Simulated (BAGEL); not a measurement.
# A workflow on C3H4 (cyclopropene)

Aim: a single-point energy (HF/def2-SV(P)), then a structure relaxation (CASSCF(2,2)/def2-SV(P)) of C3H4 (cyclopropene). 

Program for the calculation: BAGEL 1.2.2.

4 further runs of the same task are left out: 2 that didn't finish, 2 set aside as unsound or not needed.

**Measured values to compare with.**

NIST CCCBDB quotes, for the gas: dipole moment 0.45 D.

The runs below are set against these values where they give the same quantity.

## 1. The molecule

C3H4 has 7 atoms, charge 0, and is taken as a singlet. SMILES: `C1=CC1`. Geometry: relaxed at PBE0-D4/def2-TZVP.

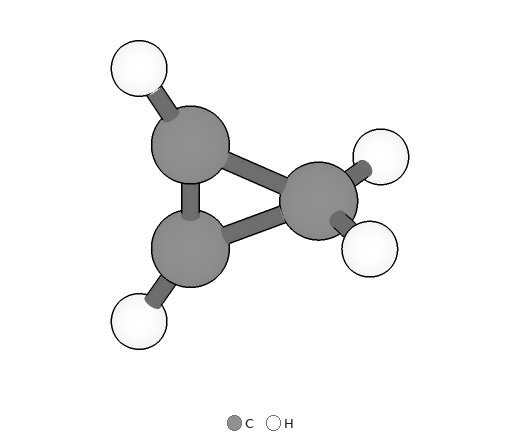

Viewed from a chosen angle; carbon grey, hydrogen white.

## 2. A single-point energy at HF/def2-SV(P) (density fitting with svp-jkfit) (run 1)

Input file calc.json:

```json
{ "bagel" : [

{
  "title" : "molecule",
  "basis" : "def2-sv_p_.json",
  "df_basis" : "svp-jkfit",
  "angstrom" : "false",
  "geometry" : [
    { "atom" : "C", "xyz" : [ -1.42124412, -0.46965363, -0.71180314 ] },
    { "atom" : "C", "xyz" : [  0.40623443,  1.05529866, -1.21180577 ] },
    { "atom" : "C", "xyz" : [  0.64458558, -0.37191700,  1.22159456 ] },
    { "atom" : "H", "xyz" : [ -3.20325586, -1.30678341, -1.22280398 ] },
    { "atom" : "H", "xyz" : [  1.26736372,  2.42376273, -2.44600480 ] },
    { "atom" : "H", "xyz" : [  0.32208492,  0.60097070,  3.00946444 ] },
    { "atom" : "H", "xyz" : [  1.98423133, -1.93167804,  1.36133980 ] }
  ]
},
{
  "title" : "hf"
},
{
  "title" : "print",
  "file" : "orbitals.molden",
  "orbitals" : "true"
}

]}
```

The basis set def2-SV(P) is read from a file made from the Basis Set Exchange's data (not shown).

Command:

```bash
$ BAGEL_NUM_THREADS=1 BAGEL calc.json > calc.out
```

Output:

```text
* using 1 threads per process

  ===============================================================
  ===============================================================

  *** Geometry ***

  { "atom" : "C", "xyz" : [     -1.421244,     -0.469654,     -0.711803 ] },
  { "atom" : "C", "xyz" : [      0.406234,      1.055299,     -1.211806 ] },
  { "atom" : "C", "xyz" : [      0.644586,     -0.371917,      1.221595 ] },
  { "atom" : "H", "xyz" : [     -3.203256,     -1.306783,     -1.222804 ] },
  { "atom" : "H", "xyz" : [      1.267364,      2.423763,     -2.446005 ] },
  { "atom" : "H", "xyz" : [      0.322085,      0.600971,      3.009464 ] },
  { "atom" : "H", "xyz" : [      1.984231,     -1.931678,      1.361340 ] },

  Number of auxiliary basis functions:      297

  Since a DF basis is specified, we compute 2- and 3-index integrals:
    o Being stored without compression. Storage requirement is 0.006 GB

  Number of basis functions:       50
  Number of electrons      :       22

    * METHOD: MOLECULE                             0.06

  *** RHF ***

  === Nuclear Repulsion ===
    64.1124937340

      * DIIS with orbital gradients will be used.

  === RHF iteration (def2-sv_p_.json) ===
      0       -115.63164906          0.02091407           0.01
      1       -115.71516505          0.00929723           0.01
      2       -115.72818465          0.00172827           0.01
      3       -115.72891207          0.00021819           0.01
      4       -115.72892185          0.00006415           0.01
      5       -115.72892304          0.00001333           0.01
      6       -115.72892310          0.00000259           0.01
      7       -115.72892311          0.00000078           0.01
      8       -115.72892311          0.00000012           0.01
      9       -115.72892311          0.00000004           0.01
     10       -115.72892311          0.00000001           0.01
    * SCF iteration converged.

    * Permanent dipole moment:
           (    0.095218,    -0.054942,     0.180450) a.u.

    * METHOD: HF                                   0.12

    * METHOD: PRINT                                0.01

  ===============================================================
```

Run time: 0.4 s. Hardware: 1 thread of Arm Neoverse V2, shared host.

## 3. A geometry optimisation at CASSCF(2,2)/def2-SV(P) (density fitting with svp-jkfit) (run 2)

Input file input.json:

```json
{ "bagel" : [

{
  "title" : "molecule",
  "basis" : "def2-sv_p_.json",
  "df_basis" : "svp-jkfit",
  "angstrom" : false,
  "geometry" : [
    { "atom" : "C", "xyz" : [    -1.42124412,    -0.46965363,    -0.71180314 ] },
    { "atom" : "C", "xyz" : [     0.40623443,     1.05529866,    -1.21180577 ] },
    { "atom" : "C", "xyz" : [     0.64458558,    -0.37191700,     1.22159456 ] },
    { "atom" : "H", "xyz" : [    -3.20325586,    -1.30678341,    -1.22280398 ] },
    { "atom" : "H", "xyz" : [     1.26736372,     2.42376273,    -2.44600480 ] },
    { "atom" : "H", "xyz" : [     0.32208492,     0.60097070,     3.00946444 ] },
    { "atom" : "H", "xyz" : [     1.98423133,    -1.93167804,     1.36133980 ] }
  ]
},

{ "title" : "hf" },

{
  "title" : "optimize",
  "opttype" : "energy",
  "internal" : false,
  "maxiter" : 40,
  "method" : [
    {
      "title" : "casscf",
      "nstate" : 1,
      "nact" : 2,
      "nclosed" : 10,
      "active" : [11, 12],
      "maxiter" : 200,
      "natocc" : true
    }
  ]
}

]}
```

The basis set def2-SV(P) is read from a file made from the Basis Set Exchange's data (not shown).

Command:

```bash
$ BAGEL_NUM_THREADS=1 BAGEL input.json > input.out
```

Output:

```text
* using 1 threads per process

  ===============================================================
  ===============================================================

  *** Geometry ***

  { "atom" : "C", "xyz" : [     -1.421244,     -0.469654,     -0.711803 ] },
  { "atom" : "C", "xyz" : [      0.406234,      1.055299,     -1.211806 ] },
  { "atom" : "C", "xyz" : [      0.644586,     -0.371917,      1.221595 ] },
  { "atom" : "H", "xyz" : [     -3.203256,     -1.306783,     -1.222804 ] },
  { "atom" : "H", "xyz" : [      1.267364,      2.423763,     -2.446005 ] },
  { "atom" : "H", "xyz" : [      0.322085,      0.600971,      3.009464 ] },
  { "atom" : "H", "xyz" : [      1.984231,     -1.931678,      1.361340 ] },

  Number of auxiliary basis functions:      297

  Since a DF basis is specified, we compute 2- and 3-index integrals:
    o Being stored without compression. Storage requirement is 0.006 GB

  Number of basis functions:       50
  Number of electrons      :       22

    * METHOD: MOLECULE                             0.06

  *** RHF ***

  === Nuclear Repulsion ===
    64.1124937340

      * DIIS with orbital gradients will be used.

  === RHF iteration (def2-sv_p_.json) ===
      0       -115.63164906          0.02091407           0.01
      1       -115.71516505          0.00929723           0.01
      2       -115.72818465          0.00172827           0.01
      3       -115.72891207          0.00021819           0.01
      4       -115.72892185          0.00006415           0.01
      5       -115.72892304          0.00001333           0.01
      6       -115.72892310          0.00000259           0.01
      7       -115.72892311          0.00000078           0.01
      8       -115.72892311          0.00000012           0.01
      9       -115.72892311          0.00000004           0.01
     10       -115.72892311          0.00000001           0.01
    * SCF iteration converged.

    * Permanent dipole moment:
           (    0.095218,    -0.054942,     0.180450) a.u.

    * METHOD: HF                                   0.13

    * Use approximate Hessian for optimization
  ---------------------------
      CASSCF calculation
  ---------------------------

    ==== Active orbitals : =====
         Orbital 11
         Orbital 12
    ============================

    * nstate   :      1
    * nclosed  :     10
    * nact     :      2
    * nvirt    :     38
  === CASSCF iteration (def2-sv_p_.json) ===

    * Using the second-order algorithm

      0  0      -115.73994668     2.40e-03      0.01

      1  0      -115.75438517     1.30e-03      0.04

      2  0      -115.75592733     3.76e-04      0.05

      3  0      -115.75597198     5.52e-05      0.05

      4  0      -115.75597271     6.88e-06      0.04

      5  0      -115.75597272     8.33e-07      0.04

      6  0      -115.75597272     1.00e-07      0.04

      7  0      -115.75597272     1.21e-08      0.04

      8  0      -115.75597272     1.47e-09      0.03

    * Second-order optimization converged. *

     guess   0:   closed 1.                   open ..

  === FCI iteration ===

      0  0      -115.72814278     6.84e-02      0.00
      1  0      -115.75597272     1.70e-08      0.00
      2  0 *    -115.75597272     2.48e-16      0.00

     * ci vector, state   0, <S^2> = 0.0000
       2.     0.9799380941
       .2    -0.1993021116

  * Nuclear energy gradient

    o Atom   0
        x          0.0110295697
        y          0.0091675360
        z         -0.0029717060
    o Atom   1
        x         -0.0109843013
        y         -0.0091948716
        z          0.0030581980
    o Atom   2
        x          0.0012232853
        y         -0.0007042532
        z          0.0023234134
    o Atom   3
        x         -0.0002262049
        y          0.0002588350
        z         -0.0006277529
    o Atom   4
        x         -0.0004097236
        y          0.0001085474
        z         -0.0005779705
    o Atom   5
        x         -0.0004019723
        y          0.0003205770
        z         -0.0005155401
    o Atom   6
        x         -0.0002306529
        y          0.0000436294
        z         -0.0006886420
  * Gradient computed with                              0.45

  === Convergence status ===

                         Maximum     Tolerance   Converged?
  * Gradient            0.011030      0.000300           No
  * Displacement        0.011025      0.001200           No
  * Energy change    -115.755973      0.000001           No

  *** Geometry optimization started ***
     iter         energy               grad rms       time

      1       -115.75597272          0.00456986        0.82
      2       -115.75601602          0.00422510        0.86
      3       -115.75611468          0.00058894        0.76
      4       -115.75612555          0.00034671        0.69
      5       -115.75613297          0.00030603        0.63
      6       -115.75613866          0.00015680        0.72
      7       -115.75614035          0.00011528        0.62
      8       -115.75614166          0.00010431        0.69
      9       -115.75614227          0.00000466        0.67

  *** Geometry ***

  { "atom" : "C", "xyz" : [     -1.427901,     -0.472234,     -0.714553 ] },
  { "atom" : "C", "xyz" : [      0.419269,      1.062588,     -1.209859 ] },
  { "atom" : "C", "xyz" : [      0.636433,     -0.374407,      1.217195 ] },
  { "atom" : "H", "xyz" : [     -3.209018,     -1.312977,     -1.219141 ] },
  { "atom" : "H", "xyz" : [      1.298741,      2.432565,     -2.427855 ] },
  { "atom" : "H", "xyz" : [      0.316689,      0.589627,      3.012030 ] },
  { "atom" : "H", "xyz" : [      1.974661,     -1.936258,      1.368175 ] },

    * METHOD: OPTIMIZE                             6.45

  ===============================================================
```

It took 6.9 s on 1 thread of Arm Neoverse V2, shared host.

Step by step:

| step | energy from the first frame kept (eV) | largest force (eV/Å) |
| --- | --- | --- |
| 0 | 0.0000 | 0.7532 |
| 1 | -0.0012 | 0.6380 |
| 2 | -0.0039 | 0.0883 |
| 3 | -0.0042 | 0.0435 |
| 4 | -0.0044 | 0.0359 |
| 5 | -0.0045 | 0.0201 |
| 6 | -0.0046 | 0.0152 |
| 7 | -0.0046 | 0.0152 |
| 8 | -0.0046 | 0.0006 |

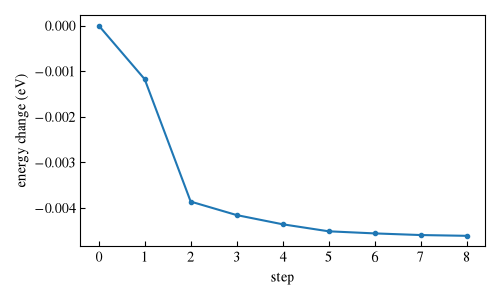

Energy along the run.

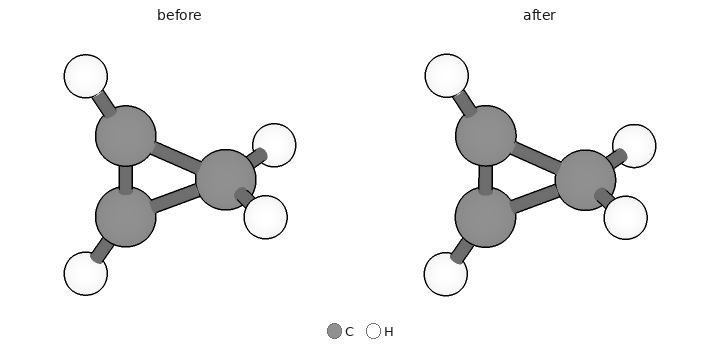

Before and after, at one scale.

After the run. Bond lengths: C1–C2 1.298 Å, C1–C3 1.497 Å, C2–C3 1.497 Å, C1–H4 1.076 Å, C2–H5 1.076 Å, C3–H6 1.091 Å, C3–H7 1.091 Å. Some angles: C1–C2–C3 64.3°, C2–C1–C3 64.3°, C1–C3–C2 51.4°, C1–C2–H5 150.3°, C3–C2–H5 145.4°, C2–C1–H4 150.3°, C3–C1–H4 145.4°, C1–C3–H6 119.8°, C1–C3–H7 119.8°, C2–C3–H6 119.8°.

## 4. Summary of results

| quantity | value |
| --- | --- |
| run 1, HF/def2-SV(P): total energy | -115.72892 Eh |
| run 1, HF/def2-SV(P): dipole moment | 0.54 D |
| run 1, HF/def2-SV(P): HOMO energy | -9.83 eV |
| run 1, HF/def2-SV(P): LUMO energy | 4.52 eV |
| run 1, HF/def2-SV(P): HOMO–LUMO gap | 14.36 eV |
| run 2, CASSCF(2,2)/def2-SV(P): total energy at the end | -115.75614 Eh |

At HF/def2-SV(P): The measured dipole moment is 0.45 D (NIST CCCBDB); the computed value is 0.09 D (19 %) too high. The optimisation (run 2, CASSCF(2,2)/def2-SV(P)) took 9 steps and changed the energy by -0.005 eV.
